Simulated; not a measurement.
# Geometry relaxation of C$_{2}$H$_{5}$AlSi

System: C$_{2}$H$_{5}$AlSi.
Method: RKS PBE0-D4/def2-TZVP.

Figures and captions count atoms from 1; the log counts them from 0 in places.

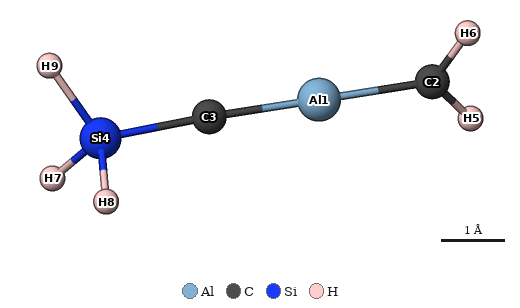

**Figure 1.** The input geometry (ball-and-stick view, seen at a tilt; atoms are numbered from 1 in the order of the input). Sticks mark near contacts. Bond lengths as drawn: Al–C 1.80 to 1.86 Å, C–H 1.10 to 1.11 Å, C–Si 1.81 Å and H–Si 1.51 to 1.52 Å.

**Input**
```yaml
crystal:
  periodic: [false, false, false]
  atoms:
    - {symbol: Al, position_ang: [-0.299025, 1.001350, -0.539435]}
    - {symbol: C, position_ang: [-0.638972, 2.607540, -1.407583]}
    - {symbol: C, position_ang: [0.024605, -0.555230, 0.302602]}
    - {symbol: Si, position_ang: [0.463561, -2.098944, 1.137894]}
    - {symbol: H, position_ang: [-0.820727, 2.681472, -2.495097]}
    - {symbol: H, position_ang: [-0.682371, 3.580023, -0.885076]}
    - {symbol: H, position_ang: [-0.046209, -3.368631, 0.493346]}
    - {symbol: H, position_ang: [1.978048, -2.104057, 1.012637]}
    - {symbol: H, position_ang: [0.131853, -2.171180, 2.611575]}
basis:
  gaussian: {orbitals: def2-TZVP}
hamiltonian: {xc: pbe0, dispersion: d4}
relax: {f_tol: 0.005, max_steps: 200}
```

Run on 2 threads of Arm Neoverse V2, 95 GiB of memory available, shared host.

Launched with:
```bash
dft run in.yaml --threads 2 --pin off --events-out ev --progress --plain --max-ram 4352MiB
```

**What the program printed**
```
Functional definition: PBE0
  name "PBE0"
  cite "Adamo & Barone, J. Chem. Phys. 110, 6158 (1999) doi:10.1063/1.478522"
  cite "Perdew, Burke & Ernzerhof, Phys. Rev. Lett. 77, 3865 (1996) doi:10.1103/PhysRevLett.77.3865"
  parent pbe
  parameter a = 0.25
  parameter kappa = 0.804
  parameter beta = 0.06672455060314922
  exchange = (1 - a)*pbe_x(kappa = kappa, mu = beta*pi^2/3) + a*exact_x
  correlation = pbe_c(beta = beta)
1127 factors; their error is unknown
mean field evaluation 1: about -16604.1714 eV, gradient 6.6e1 eV
mean field evaluation 2: about -16583.5727 eV, gradient 8.8e1 eV
mean field evaluation 4: about -16614.7123 eV, gradient 2.1e1 eV
mean field evaluation 8: about -16616.0572 eV, gradient 2.4e-1 eV
mean field evaluation 16: about -16616.0999 eV, gradient 5.8e-4 eV
mean field -16616.09987224 eV, -610.6304075079 hartree, gradient 3.0e-5 eV, S^2 0.000000; 2 other end points of the search recorded, 0 dependent functions left out
the calculation of the forces begins
reference -16616.09990766 eV, -610.6304088095 hartree; 22, 22 occupied and 144, 144 virtual orbitals, 1127 factors
relax step   1: F+E_penalty+E_count = -16616.25463101 eV  Δ(F+E_penalty+E_count) = +0.000e0 eV  max|allowed force component| = 6.248e-1 eV/Å  Δτ_max = 0.0000 Å  (58 SCF iters, accepted)
these checks for a lower state are left out or cut short: starts, cluster_reference, orbital_swaps, neighbouring_geometries, increment
1127 factors; their error is unknown
mean field evaluation 32: about -16616.1320 eV, gradient 9.2e-5 eV
mean field -16616.13201144 eV, -610.6315886015 hartree, gradient 1.5e-5 eV, S^2 0.000000; 0 other end points of the search recorded, 0 dependent functions left out
the calculation of the forces begins
reference -16616.13204668 eV, -610.6315898966 hartree; 22, 22 occupied and 144, 144 virtual orbitals, 1127 factors
relax step   2: F+E_penalty+E_count = -16616.28748773 eV  Δ(F+E_penalty+E_count) = -3.286e-2 eV  max|allowed force component| = 2.133e-1 eV/Å  Δτ_max = 0.0401 Å  (38 SCF iters, accepted)
these checks for a lower state are left out or cut short: starts, cluster_reference, orbital_swaps, neighbouring_geometries, increment
1127 factors; their error is unknown
mean field -16616.08480582 eV, -610.6298538272 hartree, gradient 4.0e-5 eV, S^2 0.000000; 0 other end points of the search recorded, 0 dependent functions left out
the calculation of the forces begins
reference -16616.08484092 eV, -610.6298551170 hartree; 22, 22 occupied and 144, 144 virtual orbitals, 1127 factors
relax step   3: F+E_penalty+E_count = -16616.24095770 eV  Δ(F+E_penalty+E_count) = +4.653e-2 eV  max|allowed force component| = 6.925e-1 eV/Å  Δτ_max = 0.1237 Å  (41 SCF iters, rejected (line search))
these checks for a lower state are left out or cut short: starts, cluster_reference, orbital_swaps, neighbouring_geometries, increment
1127 factors; their error is unknown
mean field -16616.13615834 eV, -610.6317409975 hartree, gradient 1.9e-5 eV, S^2 0.000000; 0 other end points of the search recorded, 0 dependent functions left out
the calculation of the forces begins
reference -16616.13619353 eV, -610.6317422906 hartree; 22, 22 occupied and 144, 144 virtual orbitals, 1127 factors
relax step   4: F+E_penalty+E_count = -16616.29198932 eV  Δ(F+E_penalty+E_count) = -4.502e-3 eV  max|allowed force component| = 1.022e-1 eV/Å  Δτ_max = 0.0618 Å  (38 SCF iters, accepted)
these checks for a lower state are left out or cut short: starts, cluster_reference, orbital_swaps, neighbouring_geometries, increment
1127 factors; their error is unknown
mean field -16616.13549498 eV, -610.6317166195 hartree, gradient 1.2e-5 eV, S^2 0.000000; 0 other end points of the search recorded, 0 dependent functions left out
the calculation of the forces begins
reference -16616.13553022 eV, -610.6317179143 hartree; 22, 22 occupied and 144, 144 virtual orbitals, 1127 factors
relax step   5: F+E_penalty+E_count = -16616.29119276 eV  Δ(F+E_penalty+E_count) = +7.966e-4 eV  max|allowed force component| = 1.863e-1 eV/Å  Δτ_max = 0.0371 Å  (39 SCF iters, rejected (line search))
these checks for a lower state are left out or cut short: starts, cluster_reference, orbital_swaps, neighbouring_geometries, increment
1127 factors; their error is unknown
mean field evaluation 64: about -16616.1388 eV, gradient 2.0e-5 eV
mean field -16616.13880701 eV, -610.6318383341 hartree, gradient 2.0e-5 eV, S^2 0.000000; 0 other end points of the search recorded, 0 dependent functions left out
the calculation of the forces begins
reference -16616.13884221 eV, -610.6318396277 hartree; 22, 22 occupied and 144, 144 virtual orbitals, 1127 factors
relax step   6: F+E_penalty+E_count = -16616.29465663 eV  Δ(F+E_penalty+E_count) = -2.667e-3 eV  max|allowed force component| = 2.563e-2 eV/Å  Δτ_max = 0.0186 Å  (39 SCF iters, accepted)
these checks for a lower state are left out or cut short: starts, cluster_reference, orbital_swaps, neighbouring_geometries, increment
1127 factors; their error is unknown
mean field -16616.13878961 eV, -610.6318376948 hartree, gradient 2.0e-5 eV, S^2 0.000000; 0 other end points of the search recorded, 0 dependent functions left out
the calculation of the forces begins
reference -16616.13882480 eV, -610.6318389881 hartree; 22, 22 occupied and 144, 144 virtual orbitals, 1127 factors
relax step   7: F+E_penalty+E_count = -16616.29464236 eV  Δ(F+E_penalty+E_count) = +1.427e-5 eV  max|allowed force component| = 4.177e-2 eV/Å  Δτ_max = 0.0087 Å  (32 SCF iters, rejected (line search))
these checks for a lower state are left out or cut short: starts, cluster_reference, orbital_swaps, neighbouring_geometries, increment
1127 factors; their error is unknown
mean field -16616.13888132 eV, -610.6318410650 hartree, gradient 9.1e-6 eV, S^2 0.000000; 0 other end points of the search recorded, 0 dependent functions left out
the calculation of the forces begins
reference -16616.13891652 eV, -610.6318423585 hartree; 22, 22 occupied and 144, 144 virtual orbitals, 1127 factors
relax step   8: F+E_penalty+E_count = -16616.29471744 eV  Δ(F+E_penalty+E_count) = -6.081e-5 eV  max|allowed force component| = 1.859e-2 eV/Å  Δτ_max = 0.0035 Å  (41 SCF iters, accepted)
these checks for a lower state are left out or cut short: starts, cluster_reference, orbital_swaps, neighbouring_geometries, increment
1127 factors; their error is unknown
mean field -16616.13887704 eV, -610.6318409078 hartree, gradient 2.4e-5 eV, S^2 0.000000; 0 other end points of the search recorded, 0 dependent functions left out
the calculation of the forces begins
reference -16616.13891223 eV, -610.6318422011 hartree; 22, 22 occupied and 144, 144 virtual orbitals, 1127 factors
relax step   9: F+E_penalty+E_count = -16616.29473805 eV  Δ(F+E_penalty+E_count) = -2.061e-5 eV  max|allowed force component| = 9.901e-3 eV/Å  Δτ_max = 0.0048 Å  (31 SCF iters, accepted)
these checks for a lower state are left out or cut short: starts, cluster_reference, orbital_swaps, neighbouring_geometries, increment
1127 factors; their error is unknown
mean field -16616.13889915 eV, -610.6318417202 hartree, gradient 2.7e-5 eV, S^2 0.000000; 0 other end points of the search recorded, 0 dependent functions left out
the calculation of the forces begins
reference -16616.13893434 eV, -610.6318430135 hartree; 22, 22 occupied and 144, 144 virtual orbitals, 1127 factors
relax step  10: F+E_penalty+E_count = -16616.29474922 eV  Δ(F+E_penalty+E_count) = -1.117e-5 eV  max|allowed force component| = 8.306e-3 eV/Å  Δτ_max = 0.0023 Å  (30 SCF iters, accepted)
these checks for a lower state are left out or cut short: starts, cluster_reference, orbital_swaps, neighbouring_geometries, increment
1127 factors; their error is unknown
mean field evaluation 96: about -16616.1389 eV, gradient 2.3e-5 eV
mean field -16616.13890852 eV, -610.6318420646 hartree, gradient 2.3e-5 eV, S^2 0.000000; 0 other end points of the search recorded, 0 dependent functions left out
the calculation of the forces begins
reference -16616.13894371 eV, -610.6318433579 hartree; 22, 22 occupied and 144, 144 virtual orbitals, 1127 factors
relax step  11: F+E_penalty+E_count = -16616.29475550 eV  Δ(F+E_penalty+E_count) = -6.283e-6 eV  max|allowed force component| = 2.612e-3 eV/Å  Δτ_max = 0.0018 Å  (30 SCF iters, accepted)
```

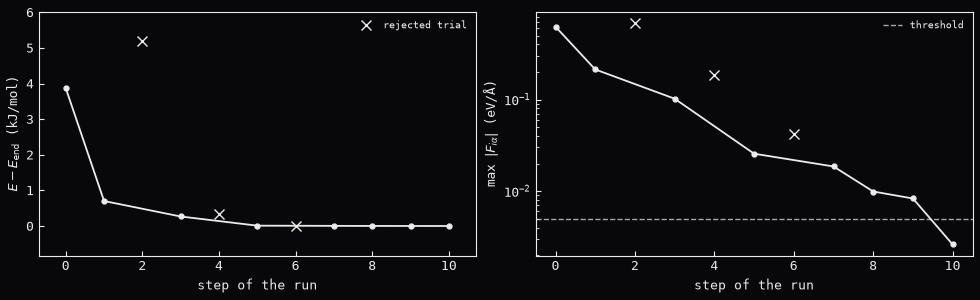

**Figure 2.** Progress of the relaxation, step by step (the first geometry is step 0 here and step 1 in the log).

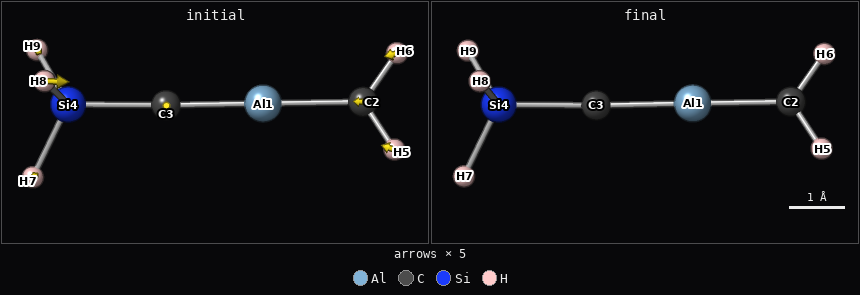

**Figure 3.** Before (left) and after (right) the relaxation, at one scale (ball-and-stick view, seen at a tilt). The yellow arrows give the displacements, magnified 5 times. The energy falls by 3.87 kJ/mol in 10 geometry steps. Largest force component: 0.62 eV/Å at the start, 0.0026 eV/Å at the end. The line search rejected the trial steps at points 2, 4, 6 (counted from 0) and went back. H8 moves most after the best rigid fit: 0.095 Å. By element the largest moves are H 0.095 Å, C 0.039 Å, Si 0.013 Å, Al 0.007 Å. Among the contacts that change: Al1–C2 1.857 → 1.825 Å, Si4–H7 1.512 → 1.490 Å, Si4–H8 1.520 → 1.500 Å, C2–H5 1.105 → 1.086 Å. Among the angles that change: C3–Si4–H8 101.9° → 99.5°. (Atoms are counted from 1 in the order of the input.)

```
1127 factors; their error is unknown
mean field -16616.13890852 eV, -610.6318420646 hartree, gradient 2.6e-5 eV, S^2 0.000000; 3 other end points of the search recorded, 0 dependent functions left out
the calculation of the forces begins
reference -16616.13894371 eV, -610.6318433579 hartree; 22, 22 occupied and 144, 144 virtual orbitals, 1127 factors
Total energy: -16616.29479069 eV, -610.6375706288 hartree
Atom 0 at    -0.298812     0.996533    -0.534055 Å, force    -0.000128    -0.000011     0.000141 eV/Å
Atom 1 at    -0.624113     2.575097    -1.390773 Å, force    -0.000020     0.000369    -0.000003 eV/Å
Atom 2 at     0.001934    -0.559554     0.308487 Å, force     0.000521    -0.000454     0.001151 eV/Å
Atom 3 at     0.455438    -2.090147     1.133715 Å, force    -0.002285     0.001942    -0.002612 eV/Å
Atom 4 at    -0.799220     2.646632    -2.460225 Å, force     0.000456    -0.000546    -0.000271 eV/Å
Atom 5 at    -0.662644     3.532629    -0.879744 Å, force    -0.000216    -0.000289     0.000519 eV/Å
Atom 6 at    -0.041553    -3.341344     0.494160 Å, force    -0.000096    -0.001562    -0.000033 eV/Å
Atom 7 at     1.944851    -2.025610     0.971724 Å, force     0.001703     0.000029    -0.000153 eV/Å
Atom 8 at     0.134883    -2.161893     2.587573 Å, force     0.000066     0.000521     0.001262 eV/Å
Dipole moment:    -0.046750     0.203920    -0.108274 e Å
```

**Trajectory as extended XYZ (Å, eV, eV/Å), 11 frames, from step=1 to step=11**
```
9
Properties=species:S:1:pos:R:3:forces:R:3 step=1 energy=-16616.25463
Al   -0.2990    1.0013   -0.5394   -0.0783   0.4123  -0.2214
C    -0.6390    2.6075   -1.4076   -0.0029   0.0209  -0.0203
C     0.0246   -0.5552    0.3026    0.0361  -0.0935   0.0494
Si    0.4636   -2.0989    1.1379    0.1515  -0.1853   0.0892
H    -0.8207    2.6815   -2.4951    0.1031  -0.0517   0.6248
H    -0.6824    3.5800   -0.8851    0.0239  -0.5561  -0.2886
H    -0.0462   -3.3686    0.4933    0.0766   0.3335   0.1385
H     1.9780   -2.1041    1.0126   -0.3453   0.0716  -0.0100
H     0.1319   -2.1712    2.6116    0.0354   0.0482  -0.3616
9
Properties=species:S:1:pos:R:3:forces:R:3 step=2 energy=-16616.28749
Al   -0.2783    0.9986   -0.5392   -0.0347   0.2133  -0.1147
C    -0.6069    2.5893   -1.4001   -0.1518  -0.0691   0.0487
C     0.0341   -0.5556    0.3022    0.0667  -0.0418   0.0173
Si    0.4664   -2.0941    1.1348   -0.0438  -0.0134   0.0111
H    -0.8318    2.6555   -2.4666    0.0997  -0.0098   0.1830
H    -0.6951    3.5434   -0.8768    0.0751  -0.1651  -0.0981
H    -0.0592   -3.3380    0.4912    0.0453   0.0717   0.0387
H     1.9637   -2.0735    0.9970   -0.0911   0.0140  -0.0006
H     0.1178   -2.1532    2.5884    0.0345   0.0003  -0.0854
9
Properties=species:S:1:pos:R:3:forces:R:3 step=3 energy=-16616.24096 accepted=F
Al   -0.3472    0.9819   -0.5233    0.0276  -0.0385   0.0202
C    -0.7192    2.5487   -1.3678    0.5261   0.6925  -0.4327
C     0.0116   -0.5632    0.3085   -0.1794  -0.0107   0.0197
Si    0.4792   -2.0890    1.1308   -0.0839   0.1662  -0.0839
H    -0.7415    2.6481   -2.4625   -0.2131  -0.1358   0.3988
H    -0.6067    3.5299   -0.8849   -0.2531  -0.3937  -0.0630
H    -0.0497   -3.3142    0.4914   -0.0062  -0.1944  -0.0807
H     1.9583   -2.0277    0.9719    0.1651  -0.0531   0.0147
H     0.1259   -2.1424    2.5668    0.0170  -0.0325   0.2068
9
Properties=species:S:1:pos:R:3:forces:R:3 step=4 energy=-16616.29199
Al   -0.2809    1.0024   -0.5397    0.0288  -0.0366   0.0174
C    -0.6243    2.5769   -1.3919    0.0084   0.0314  -0.0169
C     0.0264   -0.5533    0.3021   -0.0962  -0.0406   0.0307
Si    0.4447   -2.0888    1.1338    0.0616   0.0145  -0.0109
H    -0.8077    2.6462   -2.4602   -0.0046   0.0119   0.0096
H    -0.6722    3.5318   -0.8765   -0.0073  -0.0010  -0.0154
H    -0.0406   -3.3456    0.5033   -0.0512  -0.0193  -0.0552
H     1.9301   -2.0272    0.9735    0.1022  -0.0008  -0.0082
H     0.1353   -2.1701    2.5865   -0.0416   0.0405   0.0488
9
Properties=species:S:1:pos:R:3:forces:R:3 step=5 energy=-16616.29119 accepted=F
Al   -0.3036    0.9943   -0.5341   -0.0074   0.0922  -0.0500
C    -0.6487    2.5752   -1.3887    0.1067   0.1134  -0.0742
C     0.0215   -0.5581    0.3048   -0.0465  -0.0229   0.0161
Si    0.4651   -2.0917    1.1336   -0.0067   0.0207  -0.0104
H    -0.7961    2.6537   -2.4673   -0.0220  -0.0302   0.1863
H    -0.6603    3.5407   -0.8800   -0.0440  -0.1705  -0.0673
H    -0.0502   -3.3359    0.4935    0.0150   0.0029  -0.0010
H     1.9566   -2.0507    0.9847   -0.0097  -0.0063   0.0040
H     0.1264   -2.1552    2.5843    0.0146   0.0007  -0.0036
9
Properties=species:S:1:pos:R:3:forces:R:3 step=6 energy=-16616.29466
Al   -0.2947    0.9970   -0.5357    0.0110  -0.0256   0.0138
C    -0.6232    2.5750   -1.3909   -0.0034  -0.0036   0.0026
C     0.0095   -0.5592    0.3072   -0.0226   0.0247  -0.0127
Si    0.4544   -2.0906    1.1340    0.0116   0.0063  -0.0045
H    -0.8003    2.6463   -2.4598    0.0000   0.0053  -0.0064
H    -0.6679    3.5307   -0.8773    0.0008   0.0084  -0.0018
H    -0.0443   -3.3403    0.4933   -0.0040  -0.0052   0.0036
H     1.9436   -2.0283    0.9722    0.0105  -0.0042   0.0018
H     0.1338   -2.1584    2.5878   -0.0040  -0.0062   0.0036
9
Properties=species:S:1:pos:R:3:forces:R:3 step=7 energy=-16616.29464 accepted=F
Al   -0.2953    0.9970   -0.5358    0.0076  -0.0179   0.0102
C    -0.6243    2.5752   -1.3909   -0.0049  -0.0031   0.0019
C     0.0104   -0.5585    0.3066   -0.0137   0.0418  -0.0230
Si    0.4566   -2.0888    1.1329   -0.0079  -0.0320   0.0185
H    -0.8015    2.6466   -2.4598    0.0006   0.0055  -0.0058
H    -0.6687    3.5310   -0.8774    0.0013   0.0079  -0.0020
H    -0.0449   -3.3378    0.4928   -0.0038  -0.0047   0.0015
H     1.9456   -2.0357    0.9764    0.0244   0.0066  -0.0056
H     0.1329   -2.1566    2.5861   -0.0036  -0.0040   0.0043
9
Properties=species:S:1:pos:R:3:forces:R:3 step=8 energy=-16616.29472
Al   -0.2982    0.9965   -0.5352    0.0057  -0.0109   0.0063
C    -0.6261    2.5752   -1.3907    0.0110  -0.0100   0.0052
C     0.0069   -0.5592    0.3075   -0.0133   0.0186  -0.0096
Si    0.4562   -2.0900    1.1336    0.0031  -0.0059   0.0024
H    -0.7988    2.6471   -2.4603   -0.0052   0.0034  -0.0071
H    -0.6650    3.5317   -0.8783   -0.0044   0.0078   0.0008
H    -0.0439   -3.3400    0.4935    0.0014   0.0006   0.0036
H     1.9461   -2.0301    0.9735    0.0010  -0.0006   0.0004
H     0.1336   -2.1589    2.5873    0.0007  -0.0029  -0.0020
9
Properties=species:S:1:pos:R:3:forces:R:3 step=9 energy=-16616.29474
Al   -0.2992    0.9959   -0.5343    0.0005   0.0064  -0.0034
C    -0.6253    2.5747   -1.3905    0.0099  -0.0083   0.0046
C     0.0034   -0.5596    0.3082   -0.0086   0.0042  -0.0016
Si    0.4552   -2.0900    1.1336    0.0043  -0.0037   0.0014
H    -0.7978    2.6469   -2.4601   -0.0043   0.0002  -0.0069
H    -0.6631    3.5318   -0.8790   -0.0036   0.0059   0.0033
H    -0.0422   -3.3410    0.4938   -0.0005  -0.0011   0.0022
H     1.9446   -2.0260    0.9715    0.0031  -0.0013   0.0005
H     0.1350   -2.1604    2.5877   -0.0007  -0.0023  -0.0001
9
Properties=species:S:1:pos:R:3:forces:R:3 step=10 energy=-16616.29475
Al   -0.2970    0.9969   -0.5344   -0.0004  -0.0073   0.0034
C    -0.6249    2.5750   -1.3907    0.0038  -0.0009   0.0005
C     0.0023   -0.5595    0.3084   -0.0019   0.0083  -0.0051
Si    0.4549   -2.0900    1.1335    0.0016  -0.0044   0.0035
H    -0.7981    2.6468   -2.4603   -0.0017  -0.0001  -0.0032
H    -0.6643    3.5322   -0.8793   -0.0013   0.0038   0.0017
H    -0.0419   -3.3415    0.4942   -0.0019   0.0003   0.0012
H     1.9443   -2.0266    0.9716    0.0036   0.0017  -0.0012
H     0.1355   -2.1609    2.5878   -0.0018  -0.0014  -0.0007
9
Properties=species:S:1:pos:R:3:forces:R:3 step=11 energy=-16616.29475
Al   -0.2988    0.9965   -0.5341   -0.0001   0.0000   0.0001
C    -0.6241    2.5751   -1.3908    0.0000   0.0004   0.0000
C     0.0019   -0.5596    0.3085    0.0005  -0.0005   0.0012
Si    0.4554   -2.0901    1.1337   -0.0023   0.0019  -0.0026
H    -0.7992    2.6466   -2.4602    0.0005  -0.0005  -0.0003
H    -0.6626    3.5326   -0.8797   -0.0002  -0.0003   0.0005
H    -0.0416   -3.3413    0.4942   -0.0001  -0.0016   0.0000
H     1.9449   -2.0256    0.9717    0.0017   0.0000  -0.0002
H     0.1349   -2.1619    2.5876    0.0001   0.0005   0.0013
```

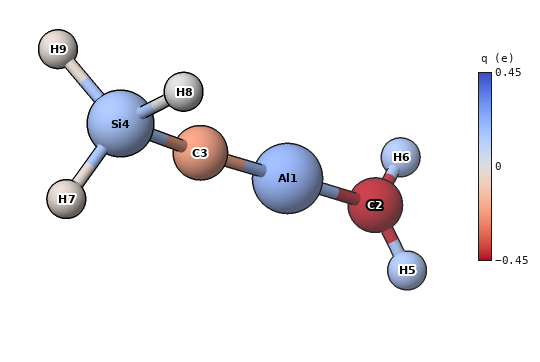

**Figure 4.** Mulliken charges, as the colour of each atom (ball-and-stick view, seen at a tilt; atoms are numbered from 1 in the order of the input). By element: Al +0.21, C −0.43 to −0.21, Si +0.15 and H −0.02 to +0.16 e.

**Results in brief**

| quantity | value |
| --- | --- |
| outcome | converged |
| total energy | −16616.2948 eV |
| mean-field energy | −16616.1389 eV |
| dispersion energy | −0.1558 eV |
| SCF solution under orbital rotations | stable |
| largest force (length of the vector) at the end | 0.004 eV/Å |
| dipole moment | 1.13 D |
| wall time | 49 s (CPU time 94 s) |
| peak memory | 0.36 GiB |
